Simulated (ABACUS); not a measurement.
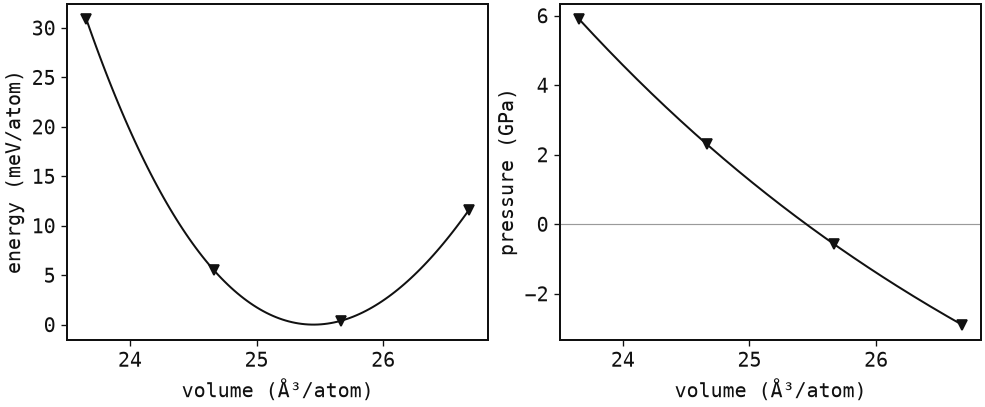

The figure shows the energy and pressure against volume for InP, space group F-43m (No. 216).

The given structure:
```xyz
2
Lattice="0.0000 2.9305 2.9305 2.9305 0.0000 2.9305 2.9305 2.9305 0.0000" Properties=species:S:1:pos:R:3 pbc="T T T"
In    0.0000    0.0000    0.0000
P     4.3957    4.3957    4.3957
```

Computed with ABACUS 3.10.1: DFT in plane waves or numerical atomic orbitals with pseudopotentials, no spin polarisation; energies at scaled volumes of the given cell, shape and fractions fixed, counted from the fit's minimum, third-order Birch-Murnaghan fit. Level: TM.

k mesh 5×5×5; occupations Fermi–Dirac; smearing width 0.05 eV; potentials SG15 ONCV 1.2 PBE; wave cutoff 1116 eV; density cutoff 4463 eV; program settings basis pw.

### What equilibrium volume and bulk modulus follow from the curve?

A third-order Birch–Murnaghan fit gives V0 = 25.45 Å³/atom, B0 = 68.4 GPa and B′ = 4.5.

### How does the pressure vary with volume?

It falls from 5.89 GPa at volume 23.66 Å³/atom to −2.89 GPa at 26.68 Å³/atom, and changes sign near 25.5 Å³/atom.

The computed values:

```
volume (Å³/atom)  energy (meV/atom)  pressure (GPa)
           23.66              30.85            5.89
           24.66               5.50            2.30
           25.67               0.40           -0.58
           26.68              11.56           -2.89
```

Time and hardware: 5 timed runs behind this (TM equation of state; inputs of 2 atoms) took 15 to 71 s of wall time each (median 20 s), on 4 MPI ranks of Intel Xeon Platinum 8488C (Sapphire Rapids). Launch command: `OMP_NUM_THREADS=1 mpirun -np 4 abacus > log`. The hosts were shared with other jobs, which can slow a run.
